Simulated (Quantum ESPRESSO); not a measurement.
# Monolayer H-MoS2: surface electronic structure, part 7 of 9

Wanted: the bands by layer, the work function or ionisation potential, and valence spectra of monolayer H-MoS2.

What experiments report for this system:
- Band energy, valence band maximum at K above that at Gamma: 0.16 eV (scanning tunnelling spectroscopy; monolayer grown on HOPG; 77 K; Difference of STS thresholds assigned to K and Gamma; monolayer on graphite). “Determination of band alignment in the single-layer MoS2/WSe2 heterojunction”, 2015, pmc:4518320.
- Spin–orbit splitting, valence band splitting at K: 144 meV (ARPES, EDC fit, hv=31 eV; MBE-grown epitaxial monolayer islands on graphene/Ir(111); 20 K; From a fit to the energy distribution curve at K; supported on graphene/Ir(111)). “Narrow photoluminescence peak of epitaxial MoS2 on graphene/Ir(111)”, 2018, arxiv:1809.01886.
- Spin–orbit splitting, valence band splitting at K: 145 meV (ARPES; epitaxial monolayer on gold; Literature value cited from ref. 46; epitaxial monolayer on gold, substrate interaction possible). Quoted in “Excitons, trions and Rydberg states in monolayer MoS2 revealed by low temperature photocurrent spectroscopy”, 2020, arxiv:2004.02526.

Quantum ESPRESSO 7.5; DFT, PBE, plane waves, ultrasoft GBRV pseudopotentials, scalar-relativistic (the session's first sound run).

So far. Step 2 (The crystal that the slab is cut from: self-consistent …): At this level the gap is 0.96 eV on the k-mesh of the self-consistent run, which can miss the band edges.

## (8) Projected DOS and spectra (continued)

The intensity has structure finer than the step of the table below, so its rows give means over 2 eV, whole bins alone (the curve runs from -15.9 to 1.46 eV). Peaks (eV: height): S K-beta -3.3: 90.0, -1.7: 99.9; S K-beta, E along x -5.0: 76.3, -3.1: 91.6; S K-beta, E along y -5.0: 76.3, -3.1: 91.6; S K-beta, E along z -3.7: 108, -1.6: 131; S L2,3 -12.2: 100.0, -3.8: 13.6.

Shapes are the site's partial DOS without matrix elements, which overweights lines from ligand s bands. Intensity against emission energy less the core level's binding energy, zero at the valence-band maximum; means over each step; values in % of the unpolarised maximum:

| emission energy less the core level's binding energy (eV) | S K-beta | S K-beta, E along x | S K-beta, E along y | S K-beta, E along z | S L2,3 | Mo L-beta2 |
| --- | --- | --- | --- | --- | --- | --- |
| -14 | 1.03 | 0.956 | 0.956 | 1.19 | 19.2 | 6.93 |
| -12 | 1.74 | 1.59 | 1.59 | 2.05 | 61.9 | 13.8 |
| -10 | 1.65 | 1.65 | 1.65 | 1.66 | 4.63 | 8.55 |
| -8 | 3.99 | 4.16 | 4.16 | 3.65 | 1.16 | 12.5 |
| -6 | 34.3 | 37.7 | 37.7 | 27.5 | 1.85 | 42.8 |
| -4 | 77.9 | 75.5 | 75.5 | 82.9 | 7.33 | 85.9 |
| -2 | 88.0 | 80.6 | 80.6 | 103 | 3.80 | 98.1 |
| 0 | 30.5 | 25.7 | 25.7 | 40.3 | 1.06 | 67.8 |

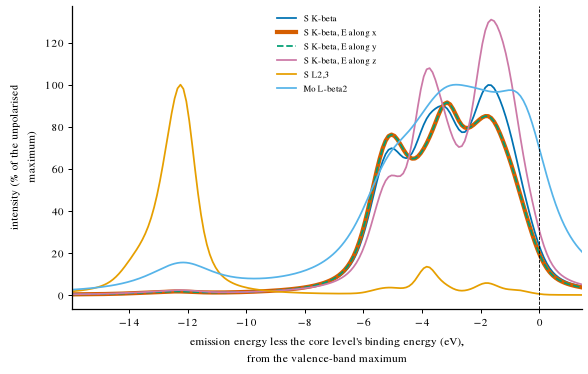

Intensity against emission energy less the core level's binding energy.

Recipe: projected DOS times atomic cross section and asymmetry factor (unpolarised light, 54.7° from the beam), occupied states only, a Lorentzian width of 0.05 eV growing by 0.05 eV per eV of binding energy, and a resolution of 0.15 eV. Each atom is damped by exp[−depth/(λ cos θ)], θ = 0° from the normal, λ from the universal curve. Curves are cut 10 eV under the photon energy, above any shell that the free atom's threshold puts out of reach, or at the lower edge of the window: 11.1 eV at 21.2 eV, 16 eV at 100 eV, 16 eV at 1486.7 eV, 16 eV at 5950 eV and 16 eV at 8047.8 eV. Matrix elements of the solid and inelastic losses aren't modelled, nor non-dipole terms, which matter above 3 keV.

Share of each shell in the spectrum's area (%), by photon energy:

| shell | 21.2 eV | 100 eV | 1486.7 eV | 5950 eV | 8047.8 eV |
| --- | --- | --- | --- | --- | --- |
| S 3s | 0.0 | 23.8 | 32.1 | 59.9 | 65.7 |
| S 3p | 27.4 | 68.9 | 21.9 | 11.8 | 9.7 |
| Mo 5s | 0.0 | 0.4 | 1.0 | 3.7 | 4.7 |
| Mo 5p | 0.1 | 0.2 | 0.9 | 1.9 | 2.0 |
| Mo 4d | 72.5 | 6.6 | 44.0 | 22.8 | 17.8 |

## (9) Bands by layer

The bands are solved at chosen points on the fixed potential, and their plane-wave coefficients give each state's share by layer.

bands.in reads:

```
&control
  calculation = 'bands'
  prefix = 'pes'
  outdir = './tmp'
  pseudo_dir = './pp'
  verbosity = 'high'
/
&system
  ibrav = 0
  nat = 3
  ntyp = 2
  ecutwfc = 40.0
  ecutrho = 200.0
  occupations = 'smearing'
  nbnd = 21
  smearing = 'fd'
  degauss = 0.00147
/
&electrons
  conv_thr = 3e-09
  mixing_beta = 0.3
  electron_maxstep = 120
  mixing_mode = 'local-TF'
  diago_full_acc = .true.
/
ATOMIC_SPECIES
S 32.0600 s_pbe_v1.4.uspp.F.UPF
Mo 95.9500 mo_pbe_v1.uspp.F.UPF
CELL_PARAMETERS angstrom
 3.152601260 0.000000000 0.000000000
 -1.576300630 2.730232780 0.000000000
 0.000000000 0.000000000 18.081150000
ATOMIC_POSITIONS crystal
S 0.000000000 0.000000000 0.586607180
Mo 0.666666670 0.333333330 0.499942170
S 0.000000000 0.000000000 0.413280580
K_POINTS crystal
48
 0.33333333 0.33333333 0.00000000 1
 0.31666667 0.31666667 0.00000000 1
 0.30000000 0.30000000 0.00000000 1
 0.28333333 0.28333333 0.00000000 1
 0.26666667 0.26666667 0.00000000 1
 0.25000000 0.25000000 0.00000000 1
 ! [... 40 more points ...]
 0.36666667 0.26666667 0.00000000 1
 0.35000000 0.30000000 0.00000000 1
```

Command:

```bash
$ OMP_NUM_THREADS=1 mpirun -n 8 pw.x -nk 8 -in bands.in > bands.out
```

The log of the run:

```text
[banner, memory and clock lines left out]
Program PWSCF v.7.5 starts

          URL

     Atomic positions and unit cell read from directory:
     ./tmp/pes.save/

     Message from routine setup:
     using ibrav=0 with symmetry is DISCOURAGED, use correct ibrav instead

     G-vector sticks info

     bravais-lattice index     =            0
     lattice parameter (alat)  =       5.9576  a.u.
     unit-cell volume          =    1050.2468 (a.u.)^3
     number of atoms/cell      =            3
     number of atomic types    =            2
     number of electrons       =        26.00
     number of Kohn-Sham states=           21
     kinetic-energy cutoff     =      40.0000  Ry
     charge density cutoff     =     200.0000  Ry
     Exchange-correlation= SLA  PW   PBE  PBE
                           (   1   4   3   4   0   0   0)

     celldm(1)=   5.957553  celldm(2)=   0.000000  celldm(3)=   0.000000
     celldm(4)=   0.000000  celldm(5)=   0.000000  celldm(6)=   0.000000

     crystal axes: (cart. coord. in units of alat)
               a(1) = (   1.000000   0.000000   0.000000 )
               a(2) = (  -0.500000   0.866025   0.000000 )
               a(3) = (   0.000000   0.000000   5.735311 )

     reciprocal axes: (cart. coord. in units 2 pi/alat)
               b(1) = (  1.000000  0.577350 -0.000000 )
               b(2) = (  0.000000  1.154701  0.000000 )
               b(3) = (  0.000000 -0.000000  0.174358 )

     PseudoPot. # 1 for S  read from file:
     ./pp/s_pbe_v1.4.uspp.F.UPF
     Pseudo is Ultrasoft + core correction, Zval =  6.0
     Generated by new atomic code, or converted to UPF format
     Using radial grid of  907 points,  6 beta functions with:
                l(1) =   0
                l(2) =   0
                l(3) =   1
                l(4) =   1
                l(5) =   2
                l(6) =   2
     Q(r) pseudized with  8 coefficients,  rinner =    1.300   1.300   1.300
                                                       1.300   1.300

     PseudoPot. # 2 for Mo read from file:
     ./pp/mo_pbe_v1.uspp.F.UPF
     Pseudo is Ultrasoft + core correction, Zval = 14.0
     Generated by new atomic code, or converted to UPF format
     Using radial grid of  889 points,  6 beta functions with:
                l(1) =   0
                l(2) =   0
                l(3) =   1
                l(4) =   1
                l(5) =   2
                l(6) =   2
     Q(r) pseudized with  6 coefficients,  rinner =    1.000   1.000   1.000
                                                       1.000   1.000

     atomic species   valence    mass     pseudopotential
     S                 6.00    32.06000     S ( 1.00)
     Mo               14.00    95.95000     Mo( 1.00)

      6 Sym. Ops. (no inversion) found

                                    s                        frac. trans.

      isym =  1     identity

 cryst.   s( 1) = (     1          0          0      )
                  (     0          1          0      )
                  (     0          0          1      )

 cart.    s( 1) = (  1.0000000  0.0000000  0.0000000 )
                  (  0.0000000  1.0000000  0.0000000 )
                  (  0.0000000  0.0000000  1.0000000 )

      isym =  2     120 deg rotation - cryst. axis [0,0,1]

 cryst.   s( 2) = (     0          1          0      )
                  (    -1         -1          0      )
                  (     0          0          1      )

 cart.    s( 2) = ( -0.5000000 -0.8660254  0.0000000 )
                  (  0.8660254 -0.5000000  0.0000000 )
                  (  0.0000000  0.0000000  1.0000000 )

      isym =  3     120 deg rotation - cryst. axis [0,0,-1]

 cryst.   s( 3) = (    -1         -1          0      )
                  (     1          0          0      )
                  (     0          0          1      )

 cart.    s( 3) = ( -0.5000000  0.8660254  0.0000000 )
                  ( -0.8660254 -0.5000000  0.0000000 )
                  (  0.0000000  0.0000000  1.0000000 )

      isym =  4     inv. 180 deg rotation - cart. axis [1,0,0]

 cryst.   s( 4) = (    -1          0          0      )
                  (     1          1          0      )
                  (     0          0          1      )

 cart.    s( 4) = ( -1.0000000  0.0000000  0.0000000 )
                  (  0.0000000  1.0000000  0.0000000 )
                  (  0.0000000  0.0000000  1.0000000 )

      isym =  5     inv. 180 deg rotation - cryst. axis [0,1,0]

 cryst.   s( 5) = (     1          1          0      )
                  (     0         -1          0      )
                  (     0          0          1      )

 cart.    s( 5) = (  0.5000000  0.8660254  0.0000000 )
                  (  0.8660254 -0.5000000  0.0000000 )
                  (  0.0000000  0.0000000  1.0000000 )

      isym =  6     inv. 180 deg rotation - cryst. axis [1,1,0]

 cryst.   s( 6) = (     0         -1          0      )
                  (    -1          0          0      )
                  (     0          0          1      )

 cart.    s( 6) = (  0.5000000 -0.8660254  0.0000000 )
                  ( -0.8660254 -0.5000000  0.0000000 )
                  (  0.0000000  0.0000000  1.0000000 )

   Cartesian axes

     site n.     atom                  positions (alat units)
         1        S      tau(   1) = (   0.0000000   0.0000000   3.3643749  )
         2        Mo     tau(   2) = (   0.5000000   0.2886751   2.8673240  )
         3        S      tau(   3) = (   0.0000000   0.0000000   2.3702928  )

   Crystallographic axes

     site n.     atom                  positions (cryst. coord.)
         1        S      tau(   1) = (  0.0000000  0.0000000  0.5866072  )
         2        Mo     tau(   2) = (  0.6666667  0.3333333  0.4999422  )
         3        S      tau(   3) = (  0.0000000  0.0000000  0.4132806  )

     number of k points=    48  Fermi-Dirac smearing, width (Ry)=  0.0015
                       cart. coord. in units 2pi/alat
        k(    1) = (   0.3333333   0.5773503   0.0000000), wk =   0.0416667
        k(    2) = (   0.3166667   0.5484828   0.0000000), wk =   0.0416667
        k(    3) = (   0.3000000   0.5196152   0.0000000), wk =   0.0416667
        k(    4) = (   0.2833333   0.4907477   0.0000000), wk =   0.0416667
        k(    5) = (   0.2666667   0.4618802   0.0000000), wk =   0.0416667
        k(    6) = (   0.2500000   0.4330127   0.0000000), wk =   0.0416667
        k(    7) = (   0.2333333   0.4041452   0.0000000), wk =   0.0416667
        k(    8) = (   0.2166667   0.3752777   0.0000000), wk =   0.0416667
        k(    9) = (   0.2000000   0.3464102   0.0000000), wk =   0.0416667
        k(   10) = (   0.1833333   0.3175426   0.0000000), wk =   0.0416667
        k(   11) = (   0.1666667   0.2886751   0.0000000), wk =   0.0416667
        k(   12) = (   0.1500000   0.2598076   0.0000000), wk =   0.0416667
        k(   13) = (   0.1333333   0.2309401   0.0000000), wk =   0.0416667
        k(   14) = (   0.1166667   0.2020726   0.0000000), wk =   0.0416667
        k(   15) = (   0.1000000   0.1732051   0.0000000), wk =   0.0416667
        k(   16) = (   0.0833333   0.1443376   0.0000000), wk =   0.0416667
[...]
cryst. coord.
[...]
k(   41) = (   0.4666667   0.0666667   0.0000000), wk =   0.0416667
        k(   42) = (   0.4500000   0.1000000   0.0000000), wk =   0.0416667
        k(   43) = (   0.4333333   0.1333333   0.0000000), wk =   0.0416667
        k(   44) = (   0.4166667   0.1666667   0.0000000), wk =   0.0416667
        k(   45) = (   0.4000000   0.2000000   0.0000000), wk =   0.0416667
        k(   46) = (   0.3833333   0.2333333   0.0000000), wk =   0.0416667
        k(   47) = (   0.3666667   0.2666667   0.0000000), wk =   0.0416667
        k(   48) = (   0.3500000   0.3000000   0.0000000), wk =   0.0416667

     Dense  grid:    50319 G-vectors     FFT dimensions: (  27,  27, 160)

     Smooth grid:    35723 G-vectors     FFT dimensions: (  24,  24, 144)

     Dynamical RAM for                 wfc:       1.44 MB

     Dynamical RAM for     wfc (w. buffer):       1.44 MB

     Dynamical RAM for           str. fact:       1.54 MB

     Dynamical RAM for           local pot:       0.00 MB

     Dynamical RAM for          nlocal pot:       3.70 MB

     Dynamical RAM for                qrad:       2.27 MB

     Dynamical RAM for          rho,v,vnew:       4.97 MB

     Dynamical RAM for           G-vectors:       3.15 MB

     Dynamical RAM for          h,s,v(r/c):       0.08 MB

     Dynamical RAM for          <psi|beta>:       0.02 MB

     Dynamical RAM for                 psi:       2.88 MB

     Dynamical RAM for                hpsi:       2.88 MB

     Dynamical RAM for                spsi:       2.88 MB

     Dynamical RAM for      wfcinit/wfcrot:       2.89 MB

     Dynamical RAM for           addusdens:      18.71 MB

     The potential is recalculated from file :
     ./tmp/pes.save/charge-density

     negative rho (up, down):  2.467E-03 0.000E+00
     Starting wfcs are   21 randomized atomic wfcs

     Band Structure Calculation
     Davidson diagonalization with overlap

     Computing kpt #:     1  of     6 on this pool

     Computing kpt #:     2  of     6 on this pool

     Computing kpt #:     3  of     6 on this pool

     Computing kpt #:     4  of     6 on this pool

     Computing kpt #:     5  of     6 on this pool

     Computing kpt #:     6  of     6 on this pool

     ethr =  1.15E-11,  avg # of iterations = 59.1

     End of band structure calculation

          k = 0.3333 0.5774 0.0000 (  4548 PWs)   bands (ev):

   -61.1461 -35.4123 -35.3663 -35.2526 -12.2666 -12.2374  -5.8232  -4.9881
    -4.4556  -3.8918  -3.2542  -2.5393  -0.3344   1.4473   2.7042   3.2879
     4.6796   6.9647   7.2541   9.2528  10.1315

          k = 0.3167 0.5485 0.0000 (  4532 PWs)   bands (ev):

   -61.1463 -35.4188 -35.3576 -35.2530 -12.2775 -12.2431  -5.8038  -5.0733
    -4.3652  -3.8709  -3.2820  -2.5068  -0.3646   1.4830   2.7160   3.2531
     4.6587   6.9076   7.3640   9.2039  10.0219

          k = 0.3000 0.5196 0.0000 (  4532 PWs)   bands (ev):

   -61.1469 -35.4294 -35.3399 -35.2542 -12.3126 -12.2608  -5.7440  -5.2265
    -4.1915  -3.8126  -3.3547  -2.4174  -0.4510   1.5800   2.7431   3.1477
     4.6032   6.8786   7.5521   9.0557   9.7216

          k = 0.2833 0.4907 0.0000 (  4524 PWs)   bands (ev):

   -61.1479 -35.4374 -35.3197 -35.2562 -12.3745 -12.2908  -5.6425  -5.3631
    -4.0441  -3.6946  -3.4477  -2.2919  -0.5742   1.7074   2.7723   2.9833
     4.5264   6.9313   7.7514   8.8287   9.3278

          k = 0.2667 0.4619 0.0000 (  4508 PWs)   bands (ev):

   -61.1494 -35.4405 -35.2987 -35.2592 -12.4638 -12.3326  -5.4998  -5.4593
    -3.9681  -3.5408  -3.5021  -2.1483  -0.7106   1.8252   2.7863   2.7897
     4.4420   7.0546   7.9275   8.5495   8.9336

          k = 0.2500 0.4330 0.0000 (  4508 PWs)   bands (ev):

   -61.1514 -35.4381 -35.2777 -35.2631 -12.5794 -12.3850  -5.5098  -5.3183
    -3.9442  -3.6208  -3.2707  -1.9983  -0.8406   1.8928   2.5951   2.7831
     4.3610   7.2207   7.9836   8.2369   8.6326

          k = 0.2333 0.4041 0.0000 (  4484 PWs)   bands (ev):

   -61.1539 -35.4298 -35.2679 -35.2572 -12.7183 -12.4464  -5.5163  -5.1017
    -3.9551  -3.6790  -3.0300  -1.8502  -0.9518   1.8761   2.4526   2.7459
     4.2875   7.3557   7.8571   7.9051   8.4335

          k = 0.2167 0.3753 0.0000 (  4486 PWs)   bands (ev):

   -61.1567 -35.4157 -35.2735 -35.2374 -12.8759 -12.5146  -5.4850  -4.8555
    -3.9944  -3.7090  -2.7944  -1.7101  -1.0391   1.7851   2.3680   2.6794
     4.2172   7.2354   7.5668   7.8687   8.2053

          k = 0.2000 0.3464 0.0000 (  4494 PWs)   bands (ev):

[...]
4.1396   6.9263   7.2326   7.8169   8.1875

          k = 0.1833 0.3175 0.0000 (  4474 PWs)   bands (ev):

[...]
4.0436   6.5940   6.9101   7.5463   8.4165

          k = 0.1667 0.2887 0.0000 (  4482 PWs)   bands (ev):

[...]
3.9219   6.2746   6.6045   7.2668   8.4830

          k = 0.1500 0.2598 0.0000 (  4470 PWs)   bands (ev):

[...]
3.7732   5.9780   6.3194   7.0015   8.2745

          k = 0.1333 0.2309 0.0000 (  4470 PWs)   bands (ev):

[...]
3.6013   5.7080   6.0577   6.7558   8.0645

          k = 0.1167 0.2021 0.0000 (  4462 PWs)   bands (ev):

[...]
3.4137   5.4666   5.8220   6.5319   7.8646

          k = 0.1000 0.1732 0.0000 (  4460 PWs)   bands (ev):

[...]
3.2202   5.2546   5.6141   6.3306   7.6820

          k = 0.0833 0.1443 0.0000 (  4450 PWs)   bands (ev):

[...]
3.0317   5.0726   5.4357   6.1519   7.4020

[...]
k = 0.4667 0.3464 0.0000 (  4512 PWs)   bands (ev):

[...]
3.8492   5.9276   7.8716   8.1303   8.6571

          k = 0.4500 0.3753 0.0000 (  4516 PWs)   bands (ev):

[...]
3.8322   6.0099   8.2375   8.3664   8.7027

          k = 0.4333 0.4041 0.0000 (  4530 PWs)   bands (ev):

[...]
3.9786   6.1153   8.6403   8.6593   8.7877

          k = 0.4167 0.4330 0.0000 (  4534 PWs)   bands (ev):

[...]
4.1486   6.2400   8.7802   8.8219   9.1261

          k = 0.4000 0.4619 0.0000 (  4538 PWs)   bands (ev):

   -61.1481 -35.4661 -35.2876 -35.2566 -12.3791 -12.3029  -5.6267  -5.5887
    -4.2828  -3.4607  -3.0633  -2.3117  -0.5732   1.7991   2.9330   3.0029
     4.3183   6.3819   8.4602   8.9166   9.3253

          k = 0.3833 0.4907 0.0000 (  4534 PWs)   bands (ev):

   -61.1474 -35.4509 -35.3124 -35.2551 -12.3372 -12.2779  -5.6800  -5.4455
    -4.2626  -3.4150  -3.4030  -2.3739  -0.5012   1.6820   2.8649   3.0616
     4.4688   6.5384   8.0644   9.0197   9.5901

          k = 0.3667 0.5196 0.0000 (  4534 PWs)   bands (ev):

   -61.1467 -35.4348 -35.3364 -35.2538 -12.3012 -12.2569  -5.7551  -5.2549
    -4.2831  -3.6998  -3.3371  -2.4465  -0.4247   1.5681   2.7710   3.1754
     4.5849   6.7053   7.6971   9.1252   9.8399

          k = 0.3500 0.5485 0.0000 (  4534 PWs)   bands (ev):

   -61.1463 -35.4198 -35.3569 -35.2530 -12.2761 -12.2426  -5.8052  -5.0773
    -4.3772  -3.8558  -3.2792  -2.5111  -0.3609   1.4811   2.7195   3.2569
     4.6563   6.8702   7.3974   9.2141  10.0426

     XML data file, pseudopotentials, collected wavefunctions

                                        0.00s GPU  (     328 calls)
```

Elapsed: 20 s, on 8 MPI ranks of Arm Neoverse N1, shared host; 2.6 min of CPU time.

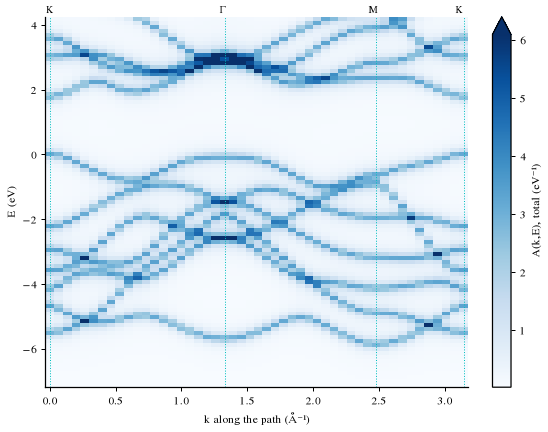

A(k,E), total over k along the path and E. Zero: valence-band maximum.

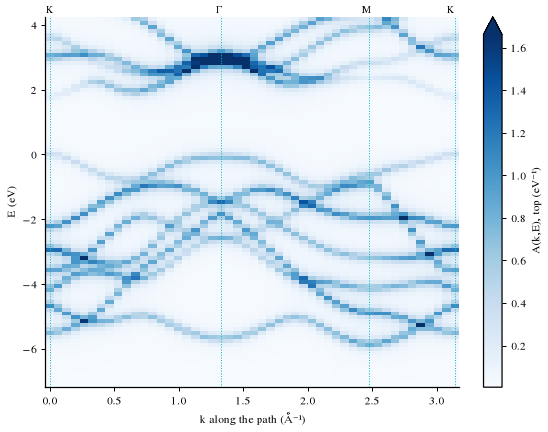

A(k,E), top over k along the path and E. Zero: valence-band maximum.

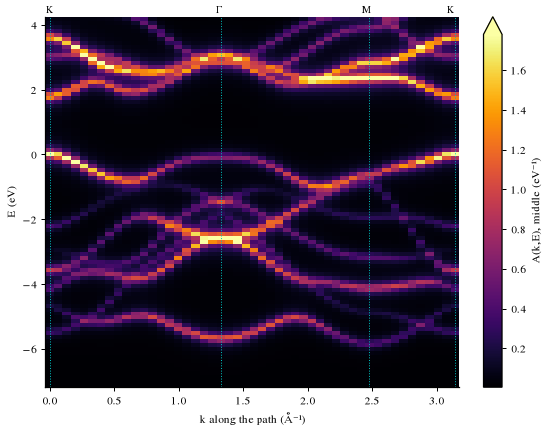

A(k,E), middle over k along the path and E. Zero: valence-band maximum.

Peaks of A(k,E) at the labelled points: for each region the eleven nearest the zero at most, each over 6 % of that point's highest, and the highest may be left out; weight and spread sum the levels within three half widths or 0.3 eV, so near peaks share levels. Peaks of the spectral function, the first 40 of 79 rows:

| point | weight on | E (eV) | A (1/eV) | weight near the peak | rms spread of levels (eV) |
| --- | --- | --- | --- | --- | --- |
| K | total | -5.48 | 3.244 | 1 | 0 |
| K | total | -4.66 | 3.365 | 1 | 0 |
| K | total | -4.12 | 3.44 | 1 | 0 |
| K | total | -3.56 | 3.411 | 1 | 0 |
| K | total | -2.92 | 3.365 | 1 | 0 |
| K | total | -2.2 | 3.283 | 1 | 0 |
| K | total | 0 | 3.217 | 1 | 0 |
| K | total | 1.78 | 3.231 | 1 | 0 |
| K | total | 3.04 | 3.31 | 1 | 0 |
| K | total | 3.62 | 3.304 | 1 | 0 |
| K | top | -5.48 | 0.802 | 0.246 | 0 |
| K | top | -4.66 | 1.072 | 0.321 | 0 |
| K | top | -4.12 | 0.987 | 0.286 | 0 |
| K | top | -3.56 | 0.92 | 0.266 | 0 |
| K | top | -2.92 | 1.304 | 0.394 | 0 |
| K | top | -2.2 | 0.991 | 0.301 | 0 |
| K | top | 0 | 0.37 | 0.114 | 0 |
| K | top | 1.78 | 0.193 | 0.057 | 0 |
| K | top | 3.04 | 0.956 | 0.295 | 0 |
| K | top | 3.62 | 0.498 | 0.147 | 0 |
| K | middle | -5.48 | 0.346 | 0.107 | 0 |
| K | middle | -4.66 | 0.195 | 0.052 | 0 |
| K | middle | -4.12 | 0.487 | 0.141 | 0 |
| K | middle | -3.56 | 0.919 | 0.282 | 0 |
| K | middle | -2.2 | 0.374 | 0.114 | 0 |
| K | middle | 0 | 1.895 | 0.593 | 0 |
| K | middle | 1.78 | 1.581 | 0.492 | 0 |
| K | middle | 3.04 | 0.684 | 0.196 | 0 |
| K | middle | 3.62 | 1.595 | 0.493 | 0 |
| Γ | total | -5.68 | 3.181 | 1 | 0 |
| Γ | total | -2.58 | 6.467 | 2 | 0 |
| Γ | total | -1.86 | 3.678 | 1 | 0 |
| Γ | total | -1.44 | 6.566 | 2 | 0 |
| Γ | total | -0.08 | 3.254 | 1 | 0 |
| Γ | total | 2.84 | 7.323 | 4 | 0.119 |
| Γ | total | 3.08 | 7.359 | 4 | 0.119 |
| Γ | top | -5.68 | 0.685 | 0.215 | 0 |
| Γ | top | -2.58 | 0.812 | 0.246 | 0 |
| Γ | top | -1.86 | 1.074 | 0.31 | 0 |
| Γ | top | -1.46 | 1.308 | 0.393 | 0 |

(Continued in part 8 of 9.)

[Logs are printed without paths, hosts, clocks, repeated set-up lines and the standing remarks that a program may print on its own settings, such as how far it seeks lower states.]

[Hosts, paths, dates, database ids (printed as entryN), source tags and the programs' standing remarks are cut or masked in the printed files.]

[Maps of the electrostatic potential energy from the unnamed code leave out the sawtooth potential of an applied field or a dipole correction, so their vacuum need not be flat; work functions include it.]
